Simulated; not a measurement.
# Neighbours in AgI, shell by shell

AgI, cubic, space group Fm3̄m (No. 225); a = 5.900 Å. Cell and atoms were relaxed with LDA.

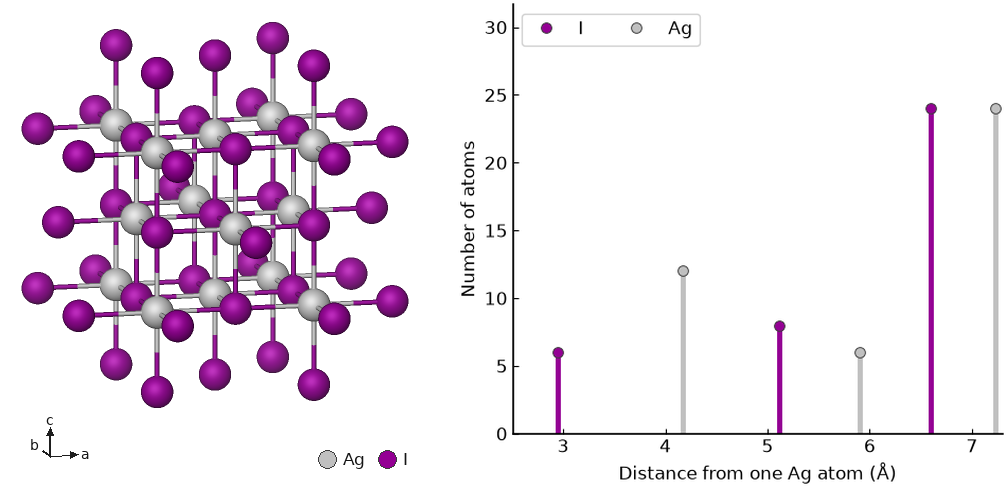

Counting outward from one Ag, the atoms come in shells: 6 I at 2.95 Å, 12 Ag at 4.17 Å, 8 I at 5.11 Å and 6 Ag at 5.90 Å. These are the distances at which a pair distribution function of the crystal peaks. The nearest other Ag atoms lie 4.17 Å away, 1.41 times as far as the first shell.

| distance (Å) | element | atoms |
| --- | --- | --- |
| 2.950 | I | 6 |
| 4.172 | Ag | 12 |
| 5.110 | I | 8 |
| 5.900 | Ag | 6 |
| 6.596 | I | 24 |
| 7.226 | Ag | 24 |

Whether AgI takes this structure at room conditions isn't tested here.

Cost of the run (cell relaxation, LDA, AgI, 2 atoms, k-mesh 10×10×10, cutoff 420 eV): 3.7 s of wall time on 4 threads of Arm Neoverse V2, shared host.
